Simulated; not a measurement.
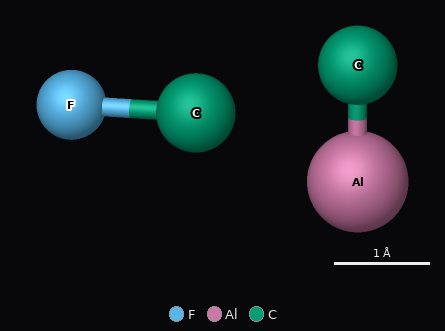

The input geometry (ball-and-stick view, seen at a tilt). Sticks mark near contacts.

**Geometry relaxation, with input and output: C2AlF**

C2AlF, computed with RKS PBE-D4/def2-SVP.

Figures and captions count atoms from 1; the log counts them from 0 in places.

The input:
```yaml
crystal:
  periodic: [false, false, false]
  atoms:
    - {symbol: F, position_ang: [-0.292373, -0.155012, 1.792395]}
    - {symbol: Al, position_ang: [0.339536, -0.509972, -1.295098]}
    - {symbol: C, position_ang: [0.072630, 0.728430, -1.231639]}
    - {symbol: C, position_ang: [-0.075823, -0.040123, 0.464838]}
basis:
  gaussian: {orbitals: def2-SVP}
hamiltonian: {xc: pbe, dispersion: d4}
relax: {f_tol: 0.03, max_steps: 250}
```

Hardware: 2 threads of Intel Xeon @ 2.50GHz, 11 GiB of memory available, shared host.

Launch command:
```bash
dft run in.yaml --threads 2 --pin off --events-out ev --progress --plain --max-ram 4352MiB
```

Output:
```
Functional definition: PBE
  name "PBE"
  cite "Perdew, Burke & Ernzerhof, Phys. Rev. Lett. 77, 3865 (1996) doi:10.1103/PhysRevLett.77.3865"
  parent pbe
  parameter kappa = 0.804
  parameter beta = 0.06672455060314922
  exchange = pbe_x(kappa = kappa, mu = beta*pi^2/3)
  correlation = pbe_c(beta = beta)
657 factors; their error is unknown
mean field evaluation 1: about -11317.5766 eV, gradient 1.1e2 eV
mean field evaluation 2: about -11144.9930 eV, gradient 2.0e2 eV
mean field evaluation 4: about -11340.6296 eV, gradient 6.3e1 eV
mean field evaluation 8: about -11353.2075 eV, gradient 1.8e1 eV
mean field evaluation 16: about -11354.3103 eV, gradient 1.4e-3 eV
mean field evaluation 32: about -11353.8504 eV, gradient 9.5e-2 eV
mean field -11354.31029421 eV, -417.2632070842 hartree, gradient 1.5e-5 eV, S^2 0.000000; 3 other end points of the search recorded, 0 dependent functions left out
the calculation of the forces begins
reference -11354.31032252 eV, -417.2632081245 hartree; 17, 17 occupied and 43, 43 virtual orbitals, 657 factors
relax step   1: F+E_penalty+E_count = -11354.39423793 eV  Δ(F+E_penalty+E_count) = +0.000e0 eV  max|allowed force component| = 4.863e1 eV/Å  Δτ_max = 0.0000 Å  (200 SCF iters, accepted)
these checks for a lower state are left out or cut short: starts, cluster_reference, orbital_swaps, neighbouring_geometries, increment
657 factors; their error is unknown
mean field -11362.67803208 eV, -417.5707157791 hartree, gradient 1.3e-5 eV, S^2 0.000000; 1 other end points of the search recorded, 0 dependent functions left out
[... from here on the field's lines of each further geometry are left out, up to the last ...]
relax step   2: F+E_penalty+E_count = -11362.76195824 eV  Δ(F+E_penalty+E_count) = -8.368e0 eV  max|allowed force component| = 1.718e1 eV/Å  Δτ_max = 0.1956 Å  (53 SCF iters, accepted)
relax step   3: F+E_penalty+E_count = -11365.59532839 eV  Δ(F+E_penalty+E_count) = -2.833e0 eV  max|allowed force component| = 5.654e0 eV/Å  Δτ_max = 0.1978 Å  (37 SCF iters, accepted)
relax step   4: F+E_penalty+E_count = -11366.73140991 eV  Δ(F+E_penalty+E_count) = -1.136e0 eV  max|allowed force component| = 2.076e0 eV/Å  Δτ_max = 0.1932 Å  (40 SCF iters, accepted)
relax step   5: F+E_penalty+E_count = -11366.97278910 eV  Δ(F+E_penalty+E_count) = -2.414e-1 eV  max|allowed force component| = 8.133e-1 eV/Å  Δτ_max = 0.1273 Å  (41 SCF iters, accepted)
relax step   6: F+E_penalty+E_count = -11367.01704059 eV  Δ(F+E_penalty+E_count) = -4.425e-2 eV  max|allowed force component| = 7.689e-1 eV/Å  Δτ_max = 0.0249 Å  (40 SCF iters, accepted)
relax step   7: F+E_penalty+E_count = -11367.17269341 eV  Δ(F+E_penalty+E_count) = -1.557e-1 eV  max|allowed force component| = 2.059e0 eV/Å  Δτ_max = 0.0728 Å  (46 SCF iters, accepted)
relax step   8: F+E_penalty+E_count = -11367.57668186 eV  Δ(F+E_penalty+E_count) = -4.040e-1 eV  max|allowed force component| = 1.073e1 eV/Å  Δτ_max = 0.1389 Å  (41 SCF iters, accepted)
relax step   9: F+E_penalty+E_count = -11368.73301105 eV  Δ(F+E_penalty+E_count) = -1.156e0 eV  max|allowed force component| = 1.128e1 eV/Å  Δτ_max = 0.1920 Å  (37 SCF iters, accepted)
relax step  10: F+E_penalty+E_count = -11368.90788802 eV  Δ(F+E_penalty+E_count) = -1.749e-1 eV  max|allowed force component| = 7.973e0 eV/Å  Δτ_max = 0.1953 Å  (35 SCF iters, accepted)
relax step  11: F+E_penalty+E_count = -11369.47524097 eV  Δ(F+E_penalty+E_count) = -5.674e-1 eV  max|allowed force component| = 6.134e0 eV/Å  Δτ_max = 0.0644 Å  (29 SCF iters, accepted)
relax step  12: F+E_penalty+E_count = -11369.88569946 eV  Δ(F+E_penalty+E_count) = -4.105e-1 eV  max|allowed force component| = 2.903e0 eV/Å  Δτ_max = 0.1941 Å  (34 SCF iters, accepted)
relax step  13: F+E_penalty+E_count = -11369.99058965 eV  Δ(F+E_penalty+E_count) = -1.049e-1 eV  max|allowed force component| = 5.925e-1 eV/Å  Δτ_max = 0.1285 Å  (34 SCF iters, accepted)
relax step  14: F+E_penalty+E_count = -11370.02378311 eV  Δ(F+E_penalty+E_count) = -3.319e-2 eV  max|allowed force component| = 1.205e-1 eV/Å  Δτ_max = 0.1120 Å  (35 SCF iters, accepted)
relax step  15: F+E_penalty+E_count = -11370.05147780 eV  Δ(F+E_penalty+E_count) = -2.769e-2 eV  max|allowed force component| = 1.371e-1 eV/Å  Δτ_max = 0.1363 Å  (34 SCF iters, accepted)
relax step  16: F+E_penalty+E_count = -11370.06741265 eV  Δ(F+E_penalty+E_count) = -1.593e-2 eV  max|allowed force component| = 8.757e-1 eV/Å  Δτ_max = 0.2000 Å  (34 SCF iters, accepted)
the calculation of the forces begins
reference -11369.98999882 eV, -417.8394256007 hartree; 17, 17 occupied and 43, 43 virtual orbitals, 657 factors
relax step  17: F+E_penalty+E_count = -11370.07573446 eV  Δ(F+E_penalty+E_count) = -8.322e-3 eV  max|allowed force component| = 2.320e-2 eV/Å  Δτ_max = 0.0575 Å  (28 SCF iters, accepted)
657 factors; their error is unknown
mean field evaluation 192: about -11369.9900 eV, gradient 2.3e-3 eV
```

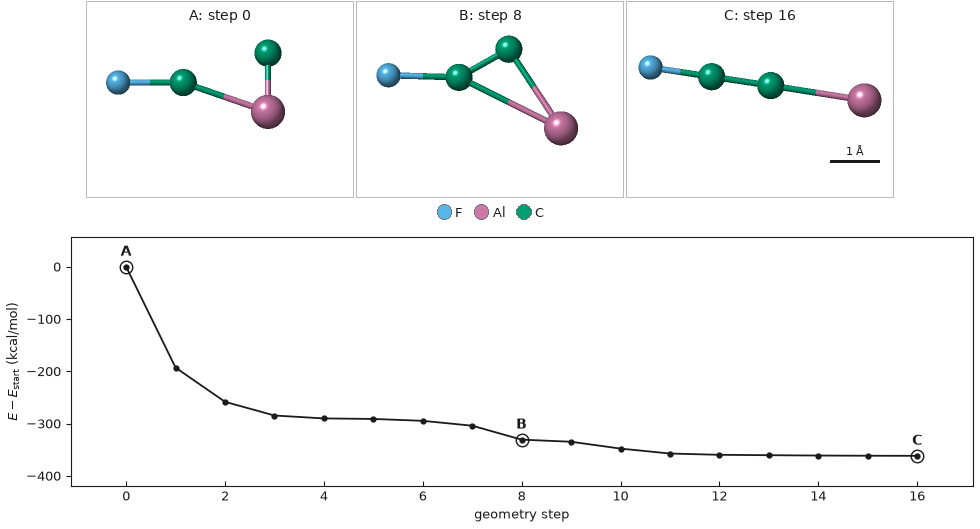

Frames of the relaxation (ball-and-stick view, seen at a tilt) above the curves, on which the letters mark them (the first geometry is step 0 here and step 1 in the log).

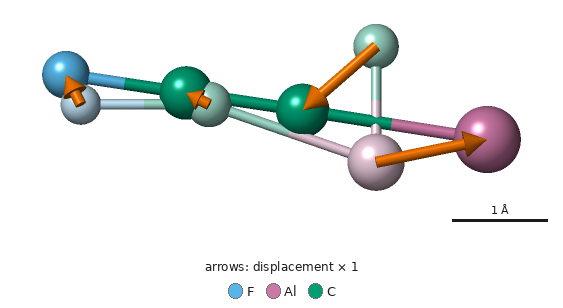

Start (faint) and end (solid) with the displacements as orange arrows, at true length (ball-and-stick view, seen at a tilt). The two geometries are laid on each other by the best rigid fit. After 16 geometry steps the energy has fallen by 361.6 kcal/mol. Largest force component: 49 eV/Å at the start, 0.023 eV/Å at the end. The atom that moves furthest after the best rigid fit is Al2 (1.20 Å). Largest moves by element: Al 1.20 Å, C 1.04 Å, F 0.36 Å. Among the contacts that change: Al2–C4 1.868 → 3.211 Å, Al2–C3 1.268 → 1.969 Å, C3–C4 1.868 → 1.242 Å, F1–C4 1.350 → 1.280 Å. Bonds break: Al2–C4 (1.87 → 3.21 Å). (Atoms are counted from 1 in the order of the input.)

```
mean field -11369.98997159 eV, -417.8394246001 hartree, gradient 2.3e-5 eV, S^2 0.000000; 1 other end points of the search recorded, 0 dependent functions left out
the calculation of the forces begins
reference -11369.98999882 eV, -417.8394256007 hartree; 17, 17 occupied and 43, 43 virtual orbitals, 657 factors
Total energy: -11370.07576169 eV, -417.8425773278 hartree
Atom 0 at    -0.444714     0.493200     1.895597 Å, force    -0.003819     0.002745     0.017985 eV/Å
Atom 1 at     0.543242    -0.568029    -2.354753 Å, force    -0.003936     0.005375     0.015615 eV/Å
Atom 2 at     0.108942    -0.095335    -0.493412 Å, force     0.003553    -0.008079    -0.010401 eV/Å
Atom 3 at    -0.163500     0.193487     0.683063 Å, force     0.004201    -0.000041    -0.023200 eV/Å
Dipole moment:    -0.036388     0.038530     0.157186 e Å
```

Trajectory as extended XYZ (Å, eV, eV/Å), 17 frames, from step=1 to step=17:
```
4
Properties=species:S:1:pos:R:3:forces:R:3 step=1 energy=-11354.39424
F    -0.2924   -0.1550    1.7924   -0.2011   2.6272  -1.8833
Al    0.3395   -0.5100   -1.2951    9.9462 -47.3671  -0.9761
C     0.0726    0.7284   -1.2316  -10.8962  48.6273   4.7892
C    -0.0758   -0.0401    0.4648    1.1510  -3.8874  -1.9299
4
Properties=species:S:1:pos:R:3:forces:R:3 step=2 energy=-11362.76196
F    -0.3104   -0.0101    1.7270    0.3474   0.8148  -2.8483
Al    0.3602   -0.5925   -1.3152    4.0140 -17.1774  -2.6030
C     0.0223    0.8467   -1.0884   -4.3602  16.3953   5.4080
C    -0.0281   -0.2208    0.4071   -0.0012  -0.0327   0.0432
4
Properties=species:S:1:pos:R:3:forces:R:3 step=3 energy=-11365.59533
F    -0.3104    0.0732    1.6317    0.3722   0.0725  -2.1395
Al    0.3842   -0.6748   -1.3542    1.4919  -5.6539  -1.8002
C    -0.0227    0.9036   -0.9043   -1.5540   4.0033   4.0249
C    -0.0072   -0.2787    0.3574   -0.3101   1.5781  -0.0852
4
Properties=species:S:1:pos:R:3:forces:R:3 step=4 energy=-11366.73141
F    -0.3059    0.1258    1.5472    0.1243   0.0807  -0.7785
Al    0.4067   -0.7456   -1.3974    0.5528  -1.7258  -1.0879
C    -0.0564    0.9000   -0.7141   -0.4546   0.3825   2.0762
C    -0.0004   -0.2568    0.2948   -0.2225   1.2627  -0.2098
4
Properties=species:S:1:pos:R:3:forces:R:3 step=5 energy=-11366.97279
F    -0.3027    0.1614    1.4890   -0.1152   0.0187   0.6150
Al    0.4241   -0.8061   -1.4250    0.2060  -0.2932  -0.8043
C    -0.0830    0.9210   -0.5914    0.0688  -0.5388   0.2338
C     0.0055   -0.2530    0.2579   -0.1596   0.8133  -0.0445
4
Properties=species:S:1:pos:R:3:forces:R:3 step=6 energy=-11367.01704
F    -0.3067    0.1705    1.5004   -0.0708  -0.1004   0.5054
Al    0.4301   -0.8156   -1.4472    0.2025  -0.3074  -0.7689
C    -0.0827    0.9051   -0.5748    0.0512  -0.1459  -0.1167
C     0.0032   -0.2367    0.2521   -0.1829   0.5536   0.3802
4
Properties=species:S:1:pos:R:3:forces:R:3 step=7 energy=-11367.17269
F    -0.3172    0.1780    1.5500    0.1420  -0.9213   0.2657
Al    0.4477   -0.8442   -1.5119    0.3365  -0.4552  -1.3408
C    -0.0792    0.8772   -0.5621    0.2587  -0.3907  -0.9840
C    -0.0073   -0.1877    0.2545   -0.7371   1.7671   2.0591
4
Properties=species:S:1:pos:R:3:forces:R:3 step=8 energy=-11367.57668
F    -0.3356    0.1779    1.6516    0.8180  -2.4247  -1.7544
Al    0.4806   -0.8939   -1.6373    0.2925  -0.2874  -1.2892
C    -0.0658    0.8053   -0.5543    0.5763   3.9487  -7.6867
C    -0.0353   -0.0660    0.2705   -1.6868  -1.2366  10.7303
4
Properties=species:S:1:pos:R:3:forces:R:3 step=9 energy=-11368.73301
F    -0.3443    0.1017    1.7865    0.9860  -0.8408  -4.4843
Al    0.5012   -0.9106   -1.7323    0.0663   0.0388  -0.4109
C    -0.0289    0.7296   -0.6720    0.6919   2.2478  -6.3869
C    -0.0841    0.1027    0.3483   -1.7442  -1.4459  11.2822
4
Properties=species:S:1:pos:R:3:forces:R:3 step=10 energy=-11368.90789
F    -0.3436    0.0385    1.8544    0.6802   0.4406  -4.2559
Al    0.4991   -0.8653   -1.7724    0.7716  -2.3203  -1.6199
C     0.0211    0.6255   -0.8296   -1.4535   0.0566   7.9733
C    -0.1327    0.2246    0.4782    0.0018   1.8230  -2.0975
4
Properties=species:S:1:pos:R:3:forces:R:3 step=11 energy=-11369.47524
F    -0.3404    0.0522    1.8212    0.3998   0.2158  -2.4522
Al    0.5088   -0.8594   -1.8326    0.4439  -1.2422  -1.0372
C     0.0138    0.6073   -0.7683   -0.9953  -0.5517   6.1336
C    -0.1382    0.2232    0.5101    0.1516   1.5781  -2.6442
4
Properties=species:S:1:pos:R:3:forces:R:3 step=12 energy=-11369.88570
F    -0.3410    0.0737    1.8000   -0.2417  -0.0063   1.3449
Al    0.5399   -0.8428   -2.0234   -0.1313   0.4323   0.2331
C     0.0128    0.4822   -0.6208    0.5332  -0.0373  -2.9028
C    -0.1678    0.3102    0.5747   -0.1602  -0.3887   1.3247
4
Properties=species:S:1:pos:R:3:forces:R:3 step=13 energy=-11369.99059
F    -0.3745    0.1795    1.8649    0.0112   0.0747  -0.1460
Al    0.5464   -0.8034   -2.1039    0.0192   0.0249  -0.1345
C     0.0350    0.3848   -0.6316   -0.0735  -0.1629   0.5925
C    -0.1629    0.2625    0.6011    0.0431   0.0634  -0.3120
4
Properties=species:S:1:pos:R:3:forces:R:3 step=14 energy=-11370.02378
F    -0.3927    0.2468    1.8888   -0.0296   0.0831   0.0694
Al    0.5532   -0.7614   -2.1895   -0.0086   0.0755  -0.0385
C     0.0506    0.2791   -0.5978    0.0144  -0.1205   0.0582
C    -0.1672    0.2588    0.6291    0.0238  -0.0381  -0.0890
4
Properties=species:S:1:pos:R:3:forces:R:3 step=15 energy=-11370.05148
F    -0.4139    0.3365    1.9037   -0.0379   0.0638   0.1371
Al    0.5543   -0.7010   -2.2646    0.0055   0.0321  -0.0670
C     0.0709    0.1492   -0.5620    0.0317  -0.0804  -0.0836
C    -0.1674    0.2387    0.6534    0.0007  -0.0154   0.0136
4
Properties=species:S:1:pos:R:3:forces:R:3 step=16 energy=-11370.06741
F    -0.4431    0.4717    1.9114    0.0957  -0.1168  -0.3962
Al    0.5490   -0.6014   -2.3489    0.0005   0.0106  -0.0149
C     0.1022   -0.0429   -0.5160   -0.1811   0.1092   0.8758
C    -0.1642    0.1959    0.6839    0.0849  -0.0029  -0.4646
4
Properties=species:S:1:pos:R:3:forces:R:3 step=17 energy=-11370.07573
F    -0.4447    0.4932    1.8956   -0.0038   0.0027   0.0180
Al    0.5432   -0.5680   -2.3548   -0.0039   0.0054   0.0156
C     0.1089   -0.0953   -0.4934    0.0036  -0.0081  -0.0104
C    -0.1635    0.1935    0.6831    0.0042   0.0000  -0.0232
```

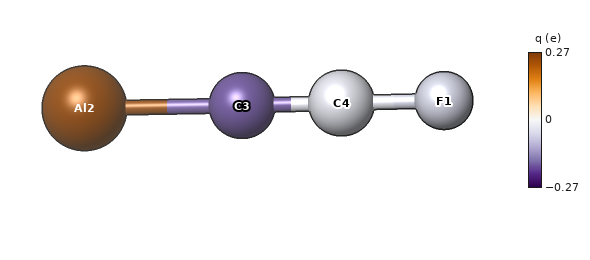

Mulliken charges, as the colour of each atom (ball-and-stick view, seen at an oblique angle; atoms are numbered from 1 in the order of the input). By element: F −0.05, Al +0.25 and C −0.18 to −0.03 e.

Summary:

| quantity | value |
| --- | --- |
| outcome | converged |
| total energy | −11370.0758 eV |
| mean-field energy | −11369.9900 eV |
| dispersion energy | −0.0858 eV |
| SCF solution under orbital rotations | stable |
| largest force (length of the vector) at the end | 0.024 eV/Å |
| dipole moment | 0.80 D |
| wall time | 23 s (CPU time 41 s) |
| peak memory | 0.13 GiB |
